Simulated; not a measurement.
# Charge state +1 of Nb_C in C (Fd-3m), part 2 of 2

Wanted: the geometry of Nb_C at charge +1 in C (Fd-3m), and the states that it brings. We take a cell of 128 host atoms with 1 C taken out and 1 Nb put in.

Plane-wave PAW DFT, PBEsol; relaxation and single points of a defect supercell at fixed charge in a uniform background.

So far: The starting structure; Relaxation, PBEsol.

## Step 3: Single point on the relaxed structure

Level of this step: plane-wave PAW DFT, PBEsol; single point of a charged defect supercell on the structure relaxed with PBEsol; PAW set soft_1.

Defect states can disperse in a cell of this size, so the energy is taken again at a 2×2×2 shifted mesh, on the relaxed structure. This run also reports how far each state near the gap is spread.

The sampling is now a 2×2×2 shifted mesh.

Input file qp1.point/input.yaml:

```yaml
crystal:
  checkpoint: "../qp1.relax.run"
  host: checkpoint
total_charge: 1
basis:
  ecutwfc: 420
  xc_grid: 2
hamiltonian:
  xc: pbesol
  pseudopotentials: { kind: paw, paw: { folder: soft_1 }, xc_functional: pbe }
kpoints:
  mp_grid: { grid: [2, 2, 2], shift: [0.5, 0.5, 0.5] }
scf:
  occupations: { method: fermi_dirac, width: 0.01 }
  max_iter: 60
output:
  forces: true
  eigenvalues: true
  charged_corrections:
    epsilon: 5.87
    static_epsilon: 5.87
    defect_position: [0.5, 0.5, 0.5]
  eigenstates: { localisation: true }
  populations: true
checkpoint:
  read: "../qp1.relax.run"
  write: "../qp1.point.run"
  compress: false
  write_wavefunctions: false
  write_every: 100000
```

Run with:

```bash
$ dft run input.yaml --threads 4 --pin off --max-ram 15073MiB --backend cpu --events-out ev --progress --plain --runs-dir out
```

Numbers of over 12 decimals in the logs are rounded to 6 here.

Output:

```text
[...]
Warning: the atoms were moved onto the symmetric positions of the space group found under crystal.symmetry.tolerance 1.0e-5 (fractional; [...]
Warning: checkpoint.read: the run can stay near the saved state's solution: 82 site(s) moved relative to the saved geometry (max |Δs| = 6.157e-6 fractional); [...]
crystal.checkpoint: the structure is that of <dir>, a `relax` run, at its step 8: its result, under pbesol at a charge of 1 e; 128 atoms read, 0 with a starting moment; crystal.structure_sha256 for this input is
[...]
Crystal: 128 atoms, lattice volume = 718.100 Å³
Basis set: ecut = 420 eV, 14163 PW (Γ), exchange–correlation on 144×144×144 points (8 copies of the dense FFT grid, shifted against one another)
Bands: 388, of which v1, the nominal top of the filled ones, is band 260 counted from 1 (259 counted from 0)
Symmetry: 6 space group operations
[...]
k-points: 2 of 8 (time reversal used)
[...]
iter 1 solved again at ethr=5.47e-6 eV; its pass at ethr=3.10e-3 eV (dr2=2.85e-2 eV) is discarded
[...]
SCF iter   6: F=-35824.940896 eV  HF=-35824.940896 eV  |F-HF|=1.35e-9  |Δ(HF+E_count)|=   7.14e-9  Δρ=5.53e-7  dr2=2.35e-9  ethr=1.15e-11  ⟨swp⟩=10.0  Hψ=3239  notcnv=0
SCF 1 converged in 6 iterations: F = -35824.940896 eV  dr2 = 2.35e-9
[...]
SCF converged after 6 iterations
Free energy (F): -35824.940896 eV
[...]
Internal energy: -35824.940896 eV  (E = F + TS)
E sigma→0 (E₀):  -35824.940896 eV
Fermi energy:    15.095191 eV
[...]
--- Forces (eV/Å), atoms counted from 1 ---
  atom   1  C      0.03392617     0.03392617     0.03392617
  atom   2  C     -0.03712188    -0.03712188    -0.03712188
  [... 51 atoms left out ...]
  atom  54  C     -0.11146911     0.11292805     0.11292805
  [... 22 atoms left out ...]
  atom  77  C      0.00363933     0.10035160     0.00363933
  atom  78  C      0.11292805    -0.11146911     0.11292805
  [... 4 atoms left out ...]
  atom  83  C      0.00363933     0.00363933     0.10035160
  atom  84  C      0.11292805     0.11292805    -0.11146911
  atom  85  Nb    -0.25106036    -0.25106036    -0.25106036
  atom  86  C     -0.02910707    -0.02910707    -0.02910707
  atom  87  C      0.04198504     0.04198504     0.02400930
  [... 5 atoms left out ...]
  atom  93  C      0.04198504     0.02400930     0.04198504
  [... 23 atoms left out ...]
  atom 117  C      0.02400930     0.04198504     0.04198504
  [... 11 atoms left out ...]
  max |Σ_I F_I| component: 2.53e-5 eV/Å
--- Charged-cell corrections in eV (Makov–Payne, q = +1.000 e, ε = 5.870) ---
[...]
E_corr1          = +0.395605  (monopole, q²α_M/2εL)
[...]
--- Band table (eV) ---
[...]
--- Löwdin populations: 128 sites ---
  site symbol       q [e]
     0      C      3.9822
     1      C      3.9828
  [... 51 atoms left out ...]
    53      C      4.0666
  [... 22 atoms left out ...]
    76      C      3.9918
    77      C      4.0666
  [... 4 atoms left out ...]
    82      C      3.9918
    83      C      4.0666
    84     Nb     12.1611
    85      C      4.2105
    86      C      3.9780
  [... 5 atoms left out ...]
    92      C      3.9780
  [... 23 atoms left out ...]
   116      C      3.9780
  [... 11 atoms left out ...]
  spilling = 0.003278 (of n_electrons = 520.000000)
```

Wall time 39 s (4 threads of Intel Xeon 6975P-C (Granite Rapids), shared host); peak memory 3 GiB; 2.4 min of CPU time.

Under PBEsol at a 2×2×2 shifted mesh the largest force component on this structure is 0.25 eV/Å, so it isn't at rest in these settings.

From eigenstates.tsv, first k-point; energies on the run's zero. The participation number counts the atoms that a state is spread over, of 128; bands count from 0.

| spin | band | energy (eV) | occupation | participation | largest share on | share |
| --- | --- | --- | --- | --- | --- | --- |
| both | 254 | 12.901 | 2.00 | 30.8 | C86 | 0.15 |
| both | 255 | 12.981 | 2.00 | 27.6 | Nb85 | 0.13 |
| both | 256 | 12.981 | 2.00 | 27.6 | Nb85 | 0.13 |
| both | 257 | 13.282 | 2.00 | 49.5 | C86 | 0.10 |
| both | 258 | 13.708 | 2.00 | 103.9 | Nb85 | 0.04 |
| both | 259 | 13.708 | 2.00 | 103.9 | Nb85 | 0.04 |
| both | 260 | 16.518 | 0.00 | 3.8 | Nb85 | 0.50 |
| both | 261 | 16.518 | 0.00 | 3.8 | Nb85 | 0.50 |
| both | 262 | 18.093 | 0.00 | 41.3 | Nb85 | 0.09 |
| both | 263 | 18.093 | 0.00 | 41.3 | Nb85 | 0.09 |
| both | 264 | 18.146 | 0.00 | 46.3 | Nb85 | 0.08 |

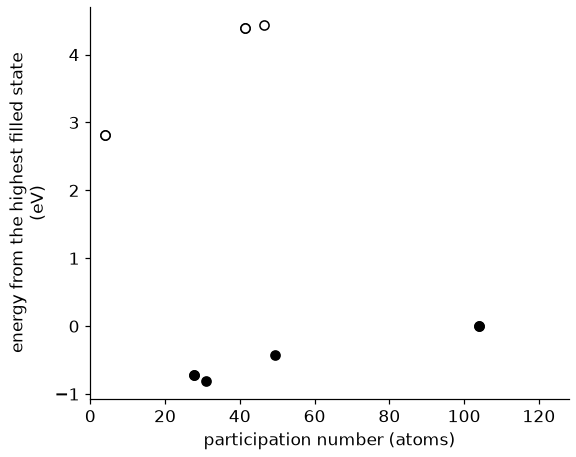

States next to the filling edge at the first k-point: energy against spread. Filled marks are occupied, open marks empty.

Under PBEsol at the first k-point of a 2×2×2 shifted mesh, the highest filled state is spread over 104 of 128 atoms, and the lowest empty one, 2.81 eV above it, is spread over 4 of 128 atoms.

Löwdin populations of the atoms near the centre, and their excess over far atoms of the same element, which can also hold differences between inequivalent host sites (the log counts sites from 0):

| atom | distance from the centre (Å) | electrons | excess |
| --- | --- | --- | --- |
| Nb85 | 0.51 | 12.161 | - |
| C86 | 1.60 | 4.211 | 0.228 |
| C78 | 1.91 | 4.067 | 0.084 |
| C84 | 1.91 | 4.067 | 0.084 |
| C54 | 1.92 | 4.067 | 0.084 |
| C117 | 2.51 | 3.978 | -0.005 |
| C87 | 2.51 | 3.978 | -0.005 |
| C93 | 2.51 | 3.978 | -0.005 |

## Step 4: Outcome

```json
{
 "charge": "+1",
 "total moment": "none, the run has no spin polarisation",
 "energy gained in the first finished relaxation of this state as set up": "24.84 eV, from the randomly displaced start",
 "largest displacement from the ideal sites": "0.51 Å",
 "neighbours of Nb85": "C 1.84, C 1.84, C 1.84, C 2.11, C 2.19, C 2.19, C 2.19 Å",
 "correction by place-levels, image charge and alignment (PBEsol)": "0.73 eV",
 "move of Nb85 off its site": "0.51 Å",
 "highest filled state at the first k-point": "spread over 104 of 128 atoms",
 "lowest empty state at the first k-point": "2.81 eV above it, spread over 4 of 128 atoms"
}
```

What this shows: At charge +1 the cell relaxes by 24.84 eV from its start (a figure that depends in part on that start) in its first finished relaxation; after the last one (PBEsol) atoms stand up to 0.51 Å from the ideal sites; at the first k-point the highest filled state is spread over 104 of 128 atoms and the lowest empty one lies 2.81 eV above it. place-levels (PBEsol) holds charge +1 at 0 μB (lowest) and 2 μB (2.36 eV over the lowest), and puts (+1/0) at 2.05 eV above the valence top, with a gap of 4.02 eV. The energy fell by 24.843 eV from the randomly displaced start; against the sites as typed, Nb85 ends farthest off, by 0.51 Å, once the mean shift is taken out. Against a neutral run at the same places, place-levels reads the difference in charge as narrow (0.97 Å where it is widest against the cell, wide from 1.42 Å); the carrier so read can be that of either run. Limits: PBEsol makes the gap too small and tends to spread out bound carriers; force components of up to 0.25 eV/Å remain in a run at the final settings.

[Logs are printed without paths, hosts, clocks, repeated set-up lines and the standing remarks that a program may print on its own settings, such as how far it seeks lower states.]

[Hosts, paths, dates, database ids (printed as entryN), source tags and the programs' standing remarks are cut or masked in the printed files.]

[A defect's name tells the site on which it was built; relaxed atoms can leave that site.]

[For some hosts the program warned that the k-mesh of the response run may be too coarse for force constants and the static dielectric constant; such warnings are not shown here.]
